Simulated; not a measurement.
**GaN (P6_3mc): the host for defect calculations**

Aim: the runs on the perfect crystal GaN (P6_3mc) that a defect calculation needs first.

Program: an electronic-structure code. Level of theory: plane-wave PAW DFT, r2SCAN; relaxation of the host's cell and atoms; PAW set soft_1, in the first sound run; inputs show where later runs differ. Results are calculated unless marked as measured.

## (1) The starting structure

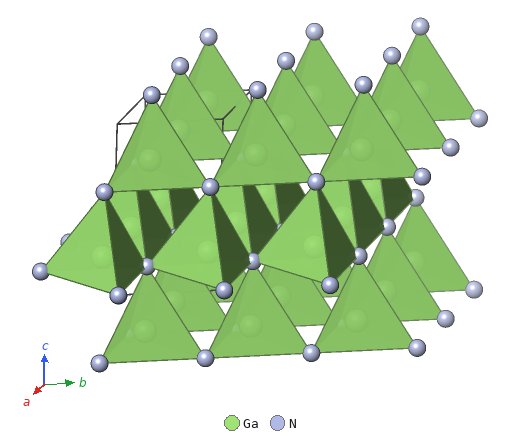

Start, viewed slightly off an axis; gallium green, nitrogen light blue. 3×3×1 cells are drawn. Some periodic images of atoms are drawn too.

## (2) Host cell relaxation

Cell and atoms are relaxed together, until forces and stress fall under their thresholds.

cell/input.yaml reads:

```yaml
crystal:
  lattice:
    - [3.1889304, 0.0, 0.0]
    - [-1.5944652, 2.7616947, 0.0]
    - [0.0, 0.0, 5.1923572]
  atoms:
    - { symbol: Ga, position: [0.66666667, 0.33333333, 0.49908371] }
    - { symbol: Ga, position: [0.33333333, 0.66666667, 0.99908371] }
    - { symbol: "N", position: [0.66666667, 0.33333333, 0.87591629] }
    - { symbol: "N", position: [0.33333333, 0.66666667, 0.37591629] }
basis:
  ecutwfc: 500
  xc_grid: 2
hamiltonian:
  xc: r2scan
  pseudopotentials: { kind: paw, paw: { folder: soft_1 } }
kpoints:
  mp_grid: { grid: [10, 10, 6] }
scf:
  occupations: { method: fixed }
  max_iter: 100
relax:
  f_tol: 0.005
  max_steps: 60
  cell: {}
output:
  forces: true
  stress: true
checkpoint:
  write: "../cell.run"
  compress: false
  write_wavefunctions: false
  write_every: 100000
```

Started as:

```sh
$ dft run input.yaml --threads 32 --pin off --max-ram 84787MiB --backend cuda --events-out ev --progress --plain --runs-dir out --max-vram 78GiB
```

Numbers of over 12 decimals in the logs are rounded to 6 here.

The program printed:

```text
[... repeated set-up lines and file paths are left out, and long positions are rounded to six places ...]
Engine: dft, aarch64-unknown-linux-gnu
Pseudopotentials: kind: paw
Pseudopotential: Ga, paw, valence charge 13, recommended cutoff 500 eV (meta_gga), soft_1/Ga.paw
Pseudopotential: N, paw, valence charge 5, recommended cutoff 500 eV (meta_gga), soft_1/N.paw
Functional definition: r2SCAN
  parameter k0 = 0.174
  parameter k1 = 0.065
  parameter a1 = 4.9479
  exchange = r2scan_x(k0 = k0, k1 = k1, a1 = a1)
  correlation = r2scan_c
[...]
Crystal: 4 atoms, lattice volume = 45.728 Å³
Basis set: ecut = 500 eV, 1141 PW (Γ), exchange–correlation on 48×48×80 points (8 copies of the dense FFT grid, shifted against one another)
Bands: 22, of which v1, the nominal top of the filled ones, is band 18 counted from 1 (17 counted from 0)
Symmetry: 12 space group operations
Space group: P63mc (ITA 186), of the structure as read, at distance tolerance 3.6e-5 Å
k-points: 56 of 600 (time reversal used)
Non-local potential: Ga, projectors of the file, l = 0: 2, l = 1: 2, l = 2: 3, l = 3: 1
Non-local potential: N, projectors of the file, l = 0: 2, l = 1: 2, l = 2: 1
PAW form: soft (Blöchl's): semilocal exchange-correlation on the pseudo side does not see the compensation charge
PAW frozen core: Ga, regenerated for the run's functional (the file was generated under x = pbe(κ = 0.804, μ = 0.219515), c = pbe(β = 0.066725))
PAW frozen core: N, regenerated for the run's functional (the file was generated under x = pbe(κ = 0.804, μ = 0.219515), c = pbe(β = 0.066725))
PAW one-centre angular grid: Ga, 590 points (default); XC on 160 Gauss nodes
PAW one-centre angular grid: N, 302 points (default); XC on 160 Gauss nodes
Initial density: superposition of atomic densities (chi_scale 0.1, normalization cell, long waves kept (reshape's long-wave potential 0.00 eV rms))
Initial wavefunctions: pseudopotential atomic-orbital guess
[...]
Functional: x = r2scan, c = r2scan; τ floored in thin density (d = 2e-4 eV/Å³)
SCF iter   1: F=—  HF=-8353.733452 eV  |Δ(HF+E_count)|=         —  Δρ=1.16e-1  dr2=4.92e0  dr2_τ=5.70e-1  Hψ=4387
preconditioner: auto → Resta (q_TF=auto, 2.622 Å⁻¹)  ε∞=4.4  [insulator: Δε(μ)=2.869 eV  Ē_g=17.848 eV  n_scr=22 (ndim 8)  ℏωp=32.9 eV  f_vac=0.000  ε∞_Penn≈4.4]
SCF iter   2: F=—  HF=-8352.706502 eV  |Δ(HF+E_count)|=    1.03e0  Δρ=5.17e-2  dr2=6.81e-1  dr2_τ=7.33e-2  Hψ=2873
[...]
SCF iter   9: F=-8352.779862 eV  HF=-8352.779862 eV  |Δ(HF+E_count)|=   5.47e-8  Δρ=5.82e-6  dr2=1.24e-8  dr2_τ=2.01e-10  Hψ=4428
SCF 1 converged in 9 iterations: F = -8352.779862 eV  dr2 = 1.24e-8
  greatest PAW one-centre occupation: 0.994 electrons in one spin orbital (limit 2), on the Ga atom at site 1 (counted from 0), in its partial waves of l = 2
relax step   1: F+E_penalty+E_count = -8352.77986169 eV  Δ(F+E_penalty+E_count) = +0.000e0 eV  max|allowed force component| = 1.081e-3 eV/Å  Δτ_max = 0.0000 Å  P = -1.004 GPa  Ω = 45.728 Å³  (9 SCF iters, dr2 threshold 1.00e-7 eV, accepted)
[... the SCF cycles and remarks between the steps are left out from here to the last step ...]
relax step   2: F+E_penalty+E_count = -8352.78059366 eV  Δ(F+E_penalty+E_count) = -7.320e-4 eV  max|allowed force component| = 9.540e-4 eV/Å  Δτ_max = 0.0001 Å  P = -0.386 GPa  Ω = 45.582 Å³  energy of the carried Pulay correction = +9.690e-5 eV  (5 SCF iters, dr2 threshold 4.00e-7 eV, accepted)
relax step   3: F+E_penalty+E_count = -8352.78076222 eV  Δ(F+E_penalty+E_count) = -1.686e-4 eV  max|allowed force component| = 4.761e-4 eV/Å  Δτ_max = 0.0001 Å  P = +0.005 GPa  Ω = 45.491 Å³  energy of the carried Pulay correction = +1.573e-4 eV  (4 SCF iters, dr2 threshold 3.76e-7 eV, accepted)
[...]
iter 1 solved again at ethr=2.23e-8 eV; its pass at ethr=3.10e-3 eV (dr2=8.02e-6 eV) is discarded
SCF iter   1: F=—  HF=-8352.780473 eV  |Δ(HF+E_count)|=         —  Δρ=3.26e-5  dr2=3.09e-7  dr2_τ=5.56e-8  Hψ=8233
[...]
SCF iter   2: F=—  HF=-8352.780591 eV  |Δ(HF+E_count)|=   1.17e-4  Δρ=1.83e-5  dr2=1.13e-7  dr2_τ=5.87e-9  Hψ=2394
SCF iter   3: F=—  HF=-8352.780591 eV  |Δ(HF+E_count)|=   5.15e-8  Δρ=9.39e-6  dr2=2.29e-8  dr2_τ=7.03e-10  Hψ=1789
SCF iter   4: F=—  HF=-8352.780591 eV  |Δ(HF+E_count)|=   8.39e-9  Δρ=1.28e-6  dr2=5.29e-10  dr2_τ=7.98e-11  Hψ=2218
SCF iter   5: F=-8352.780591 eV  HF=-8352.780591 eV  |Δ(HF+E_count)|=  2.71e-10  Δρ=3.15e-7  dr2=3.97e-11  dr2_τ=3.53e-12  Hψ=6115
SCF 4 converged in 5 iterations: F = -8352.780591 eV  dr2 = 3.97e-11
relax step   4: F+E_penalty+E_count = -8352.78059064 eV  Δ(F+E_penalty+E_count) = +1.716e-4 eV  max|allowed force component| = 5.026e-4 eV/Å  Δτ_max = 0.0000 Å  P = +0.004 GPa  Ω = 45.491 Å³  stress off target by 4.57e-3 GPa  SCF on the basis re-selected at this cell (its energy is not comparable with the rows above)  (5 SCF iters)
basis re-selected at this cell: Δ(F+E_penalty+E_count) = +1.716e-4 eV, ΔP = -0.001 GPa vs the last step (what re-selecting the basis moved, of the pressure what is left beyond the Pulay correction that the steps carried, after the strain that the cell walked [...]
SCF converged after 5 iterations
Free energy (F): -8352.780591 eV
Harris-Foulkes:  -8352.780591 eV  (|F-HF|=5.46e-12)
Internal energy: -8352.780591 eV  (E = F + TS)
E sigma→0 (E₀):  -8352.780591 eV
Fermi energy:    9.470439 eV
--- Per-component energies (eV) ---
  E_band       = -29.933864
  E_kinetic    = 481.168783
  E_local      = -2831.924578  (includes V_loc(G=0)·N_el)
  E_nonlocal   = -105.946459
  E_hartree    = 1798.202297
  E_xc         = -231.725242
  E_vxc        = -280.053635  (∫ρ·V_xc dr)
  E_paw        = -4283.182559  (= ΣΔE_a)
  E_vpaw       = -904.838753  (= ΣTr[D̂ρ^β])
  E_aug_tail   = 0.000047  (compensation charges beyond the density's cutoff)
  E_vtau       = 15.256407  (kinetic-family band-sum trace: ∫τ·v_τ [+ j·A + Jᵃ·Aᵃ] dr)
  E_ewald      = -3178.007619
  E_core_change = -1.365260  (= ΣΔE_core)
  E_smearing   = -0.000000  (= −TS)
  E_closure    = -0.000000  (closes the sum)
  Σ components = -8352.780591   (vs F -8352.780591, Δ=0.00e0)
--- Forces (eV/Å), atoms counted from 1 ---
  atom   1  Ga    -0.00000000    -0.00000000     0.00068659
  atom   2  Ga    -0.00000000     0.00000000     0.00068659
  atom   3  N      0.00000000     0.00000000    -0.00031868
  atom   4  N      0.00000000    -0.00000000    -0.00031868
  max |Σ_I F_I| component: 7.36e-4 eV/Å
--- Stress (GPa, compression-positive) ---
        0.004568       0.000000       0.000000
       -0.000000       0.004568       0.000000
        0.000000       0.000000       0.001914
  P = ⅓ Tr σ = 0.0037 GPa (0.037 kbar)
--- Band table (eV; the first three rows and the last of 56) ---
  k-point 0: bands = ["-7.3415", "-6.3578", "-4.4062", "-4.3910", "-4.3910", "-4.3238", "-4.3238", "-4.1119", "-4.1119", "-4.0142", [... rest cut ...]
  k-point 1: bands = ["-7.2607", "-6.3985", "-4.3889", "-4.3889", "-4.3821", "-4.3306", "-4.3306", "-4.1031", "-4.1031", "-4.0186", [... rest cut ...]
--- Relaxed structure (3 steps of the walk, 3 accepted, 1 SCFs on fresh bases) ---
  F+E_penalty+E_count = -8352.78059064 eV   max|allowed force component| = 5.026e-4 eV/Å   (the final SCF, on the basis selected at the relaxed cell)
  cell:  # Å, volume = 45.4914 Å³
    - [3.183273, 0.0, 0]
    - [-1.591636, 2.756795, -1.7456915312936015e-19]
    - [0, -3.282134672698873e-19, 5.183832]
  atoms:
    - { symbol: Ga, position: [0.666667, 0.333333, 0.499106] }
    - { symbol: Ga, position: [0.333333, 0.666667, 0.999106] }
    - { symbol: N, position: [0.666667, 0.333333, 0.875894] }
    - { symbol: N, position: [0.333333, 0.666667, 0.375894] }
```

Run time: 1.7 s. Hardware: 1 × NVIDIA GB200 with 32 threads of Arm Neoverse V2, shared host; peak memory 1.1 GiB; 8.1 s of CPU time.

Relaxation path:

```csv
step,energy less that of the first step (eV),largest force component (eV/Å),pressure (GPa),volume (Å³)
1,0.0000,0.0011,-1.00,45.73
2,-0.0007,0.0010,-0.39,45.58
3,-0.0009,0.0005,0.00,45.49
4*,-0.0007,0.0005,0.00,45.49
```

Relaxation steps marked * repeat the geometry before them on a plane-wave basis chosen anew for their cell, so energy and pressure can jump there.

The run keeps the 12 symmetry operations that it works with, so distortions that break them were not tested.

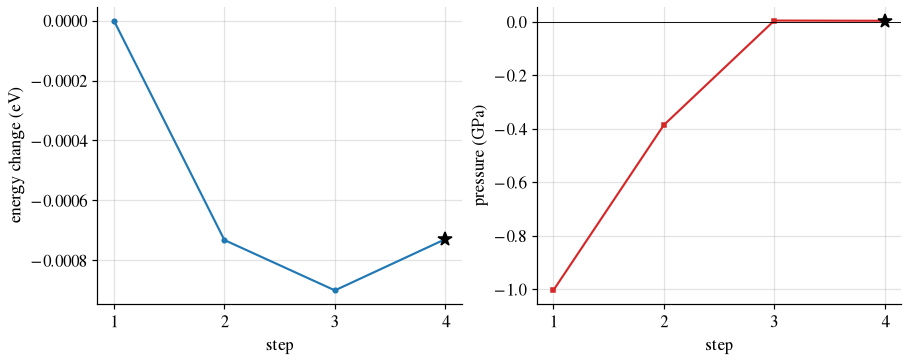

Energy and pressure along the relaxation. Stars mark steps on a basis chosen anew.

```
conventional cell, symmetrised  before  after  change
                         a (Å)   3.189  3.183  -0.2 %
                         b (Å)   3.189  3.183  -0.2 %
                         c (Å)   5.192  5.184  -0.2 %
              volume (Å³/atom)   11.43  11.37  -0.5 %
```

Final coordinates:

```
Ga N
1.0
     3.18327    0.00000    0.00000
    -1.59164    2.75679    0.00000
     0.00000    0.00000    5.18383
Ga N
2 2
Direct
  0.66667 0.33333 0.49911
  0.33333 0.66667 0.99911
  0.66667 0.33333 0.87589
  0.33333 0.66667 0.37589
```

Numbers from this step:

```yaml
pressure: 0.003683 GPa
```

The cell shrank by 0.5 % in volume.

## (3) Dielectric tensors of the host

The response to a uniform electric field gives the electronic dielectric tensor.

This step: plane-wave PAW DFPT, PBEsol; dielectric tensors, Born charges and zone-centre modes of the host; PAW set soft_1.

eps/input.yaml reads:

```yaml
crystal:
  lattice:
    - [3.1832726057, 0.0, 0.0]
    - [-1.5916363029, 2.7567949437, 0.0]
    - [0.0, 0.0, 5.1838317307]
  atoms:
    - { symbol: Ga, position: [0.6666666667, 0.3333333333, 0.4991062363] }
    - { symbol: Ga, position: [0.3333333333, 0.6666666667, 0.9991062363] }
    - { symbol: "N", position: [0.6666666667, 0.3333333333, 0.8758937637] }
    - { symbol: "N", position: [0.3333333333, 0.6666666667, 0.3758937637] }
basis:
  ecutwfc: 420
hamiltonian:
  xc: pbesol
  pseudopotentials: { kind: paw, paw: { folder: soft_1 }, xc_functional: pbe }
kpoints:
  mp_grid: { grid: [9, 9, 5] }
scf:
  occupations: { method: fixed }
  max_iter: 100
phonons:
  method: dfpt
  dielectric: true
  rigid_motions: translations
```

The program printed:

```text
[...]
Crystal: 4 atoms, lattice volume = 45.491 Å³
Basis set: ecut = 420 eV, 893 PW (Γ), exchange–correlation on 48×48×72 points (8 copies of the dense FFT grid, shifted against one another)
Bands: 22, of which v1, the nominal top of the filled ones, is band 18 counted from 1 (17 counted from 0)
Symmetry: 12 space group operations
k-points: 115 of 405 (irreducible under 2 space group operations, time reversal used)
[...]
SCF iter   1: F=—  HF=-8246.860112 eV  |Δ(HF+E_count)|=         —  Δρ=1.04e-1  dr2=4.20e0  Hψ=9075
[...]
SCF iter   2: F=—  HF=-8245.823215 eV  |Δ(HF+E_count)|=    1.04e0  Δρ=4.56e-2  dr2=5.02e-1  Hψ=4926
[...]
SCF iter  10: F=-8245.700331 eV  HF=-8245.700331 eV  |Δ(HF+E_count)|=  7.33e-10  Δρ=3.50e-7  dr2=4.06e-11  Hψ=15768
SCF 1 converged in 10 iterations: F = -8245.700331 eV  dr2 = 4.06e-11
[...]
the response reads at least the filled bands of the reference SCF and the lowest empty band at each k-point, and that SCF's band table does not vouch for those bands. The notice of the band table in this run's record says why
[...]
NSCF: frozen V_eff on 1 k-points
[...]
NSCF: frozen V_eff on 36 k-points, pencils in batches of 32, up to order 88
[...]
DFPT response loops at q = (0, 0, 0) (fractional): preconditioner auto → Resta (q_TF=auto, 2.624 Å⁻¹)  ε∞=5.7 (no band partly filled); β = 1.00, the filter's whole step (`scf.mixing.beta` (0.50) is not read by the response loops at its default; [...]
[...]
DFPT response loops at Γ: preconditioner auto → Resta (q_TF=auto, 2.624 Å⁻¹)  ε∞=5.7 (no band partly filled); β = 1.00, the filter's whole step (`scf.mixing.beta` (0.50) is not read by the response loops at its default; [...]
── the response to a field inside a basis, on 12×12×8 k-points: an SCF that follows is theirs, and a resumed run solves both again ──
[...]
Bands: 19, of which v1, the nominal top of the filled ones, is band 18 counted from 1 (17 counted from 0)
k-points: 168 of 1152 (irreducible under 4 space group operations, time reversal used)
[...]
Eigensolver: Dense (168 Hₖ)
SCF iter   1: F=—  HF=-8245.697695 eV  |Δ(HF+E_count)|=         —  Δρ=3.48e-4  dr2=1.64e-5
[...]
SCF iter   4: F=-8245.697694 eV  HF=-8245.697694 eV  |Δ(HF+E_count)|=   1.84e-6  Δρ=1.07e-5  dr2=2.57e-8
SCF 1 converged in 4 iterations: F = -8245.697694 eV  dr2 = 2.57e-8
[...]
WARN: field response: ε∞ stands inside a basis, on 12×12×8 points; [...]
SCF converged after 10 iterations
Free energy (F): -8245.700331 eV
[...]
Internal energy: -8245.700331 eV  (E = F + TS)
E sigma→0 (E₀):  -8245.700331 eV
Fermi energy:    9.608008 eV
[...]
--- Band table (eV; the first three rows and the last of 115) ---
[...]
--- Phonons (Γ-DFPT): 4 representative perturbations + reference (Σ response iterations 22) ---
  k mesh reduced under 2 symmetry operations, with k and −k counted as one. Each operation leaves every solved perturbation unchanged. A smaller set is not considered because the run solves the response to a homogeneous field
  ASR residual: 2.026e-4 → 0.000e0 eV/Å²; symmetrization residual: 2.001e-9 eV/Å²
  ASR residual per site (eV/Å²): 1.69e-4 1.69e-4 2.03e-4 2.03e-4
  Γ frequencies (cm⁻¹): 0.00 0.00 0.00 136.49 136.49 326.87 520.93 544.14 544.14 552.78 552.78 677.09
  ε∞ (high-frequency dielectric tensor):
        5.833686    -0.000000    -0.000000
       -0.000000     5.833686     0.000000
       -0.000000     0.000000     6.016055
  ε⁰ (static dielectric tensor: ions relaxed, cell fixed):
       10.099291    -0.000000    -0.000000
       -0.000000    10.099291     0.000000
       -0.000000     0.000000    11.187370
  ε⁰ − ε∞ (ionic part):
        4.265605    -0.000000     0.000000
       -0.000000     4.265605     0.000000
        0.000000     0.000000     5.171315
  softest optical mode at Γ: 136.49 cm⁻¹; the repairs (sum rule, projections) moved no ω² at Γ by more than (1.98 cm⁻¹)²
  Born effective charges Z* (e; rows j = field, columns β = displacement):
    site 0:
         2.60952   -0.00000   -0.00000
        -0.00000    2.60952    0.00000
        -0.00000    0.00000    2.75066
    site 1:
         2.60952   -0.00000   -0.00000
        -0.00000    2.60952    0.00000
        -0.00000    0.00000    2.75066
    site 2:
        -2.60952    0.00000    0.00000
         0.00000   -2.60952   -0.00000
         0.00000   -0.00000   -2.75066
    site 3:
        -2.60952    0.00000    0.00000
         0.00000   -2.60952   -0.00000
         0.00000   -0.00000   -2.75066
  Z* charge neutrality: 2.574e-3 e pre-enforcement
  solved inside a basis spanned on kpoints, on 12×12×8 k-points, its susceptibility summed on 18×18×10: ε∞ is read to err by 1.7e-2, Z* by 1.5e-2 e (field_mesh: kpoints solves on kpoints); Z* is corrected for what the basis lacks
  optical modes at Γ without the LO–TO term, one row a degenerate level:
      ω (cm⁻¹)  modes    IR ((D/Å)²/amu)
        136.49      2             0.0000
        326.87      1             0.0000
        520.93      1            29.9312
        544.14      2            53.8771
        552.78      2             0.0000
        677.09      1             0.0000
  optical modes at Γ + LO–TO along q̂ = [1.0000, 0.0000, 0.0000]:
      ω (cm⁻¹)  modes    IR ((D/Å)²/amu)
        136.49      2             0.0000
        326.87      1             0.0000
        520.93      1            29.9312
        544.14      1            26.9385
        552.78      2             0.0000
        677.09      1             0.0000
        715.96      1            26.9385
  optical modes at Γ + LO–TO along q̂ = [0.0000, 1.0000, 0.0000]:
      ω (cm⁻¹)  modes    IR ((D/Å)²/amu)
        136.49      2             0.0000
        326.87      1             0.0000
        520.93      1            29.9312
        544.14      1            26.9385
        552.78      2             0.0000
        677.09      1             0.0000
        715.96      1            26.9385
  optical modes at Γ + LO–TO along q̂ = [0.0000, 0.0000, 1.0000]:
      ω (cm⁻¹)  modes    IR ((D/Å)²/amu)
        136.49      2             0.0000
        326.87      1             0.0000
        544.14      2            53.8771
        552.78      2             0.0000
        677.09      1             0.0000
        710.37      1            29.9312
```

It took 7.8 s on 1 × NVIDIA GB200 with 32 threads; peak memory 2.1 GiB; 81 s of CPU time.

Electronic dielectric tensor:

```
5.83 0.00 0.00
0.00 5.83 0.00
0.00 0.00 6.02
```

Static dielectric tensor:

```
10.10  0.00  0.00
 0.00 10.10  0.00
 0.00  0.00 11.19
```

The principal values of the electronic dielectric tensor are 5.83, 5.83 and 6.02. The principal values of the static dielectric tensor are 10.10, 10.10 and 11.19.

[end of part 1 of 3]

[Logs are printed without paths, hosts, clocks, repeated set-up lines and the standing remarks that a program may print on its own settings, such as how far it seeks lower states.]

[Hosts, paths, dates, database ids (printed as entryN), source tags and the programs' standing remarks are cut or masked in the printed files.]

[Runs of the host that timed out are not shown.]

[For some hosts the program warned that the k-mesh of the response run may be too coarse for force constants and the static dielectric constant; such warnings are not always shown.]
